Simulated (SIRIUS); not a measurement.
```cif
data_structure
_symmetry_space_group_name_H-M 'P 1'
_symmetry_Int_Tables_number 1
_cell_length_a 2.6865
_cell_length_b 2.7160
_cell_length_c 2.7668
_cell_angle_alpha 108.091
_cell_angle_beta 109.139
_cell_angle_gamma 109.529
_cell_volume 15.85
loop_
_atom_site_label
_atom_site_type_symbol
_atom_site_fract_x
_atom_site_fract_y
_atom_site_fract_z
_atom_site_occupancy
W1 W 0.50000 0.50000 0.50000 1
```

Space group P-1.

The calculation used Kohn-Sham DFT of a periodic cell, PBEsol, all-electron FP-LAPW (SIRIUS 7.12.0).

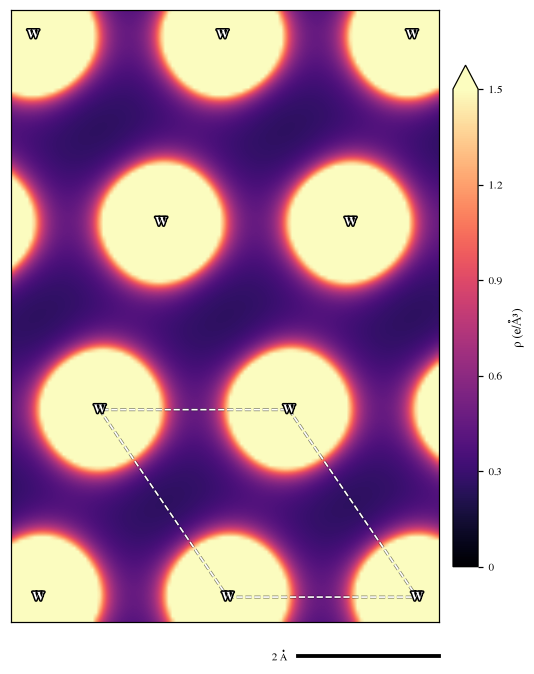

W. Electron density on the (011̄) plane of the conventional cell.

The calculation treats all electrons.

Interpret the plot.

Answer. The section cuts through W sites.
W–W (2.69 Å): ρ is about 0.46 e/Å³ halfway.
Between the atoms the lowest density in this plane is 0.26 e/Å³.

Run time: a run of the PBEsol single point behind this needed 4.8 min on one thread of Intel Xeon at 2.5 GHz (Skylake/Cascade Lake). The host was shared, so the time is rough.
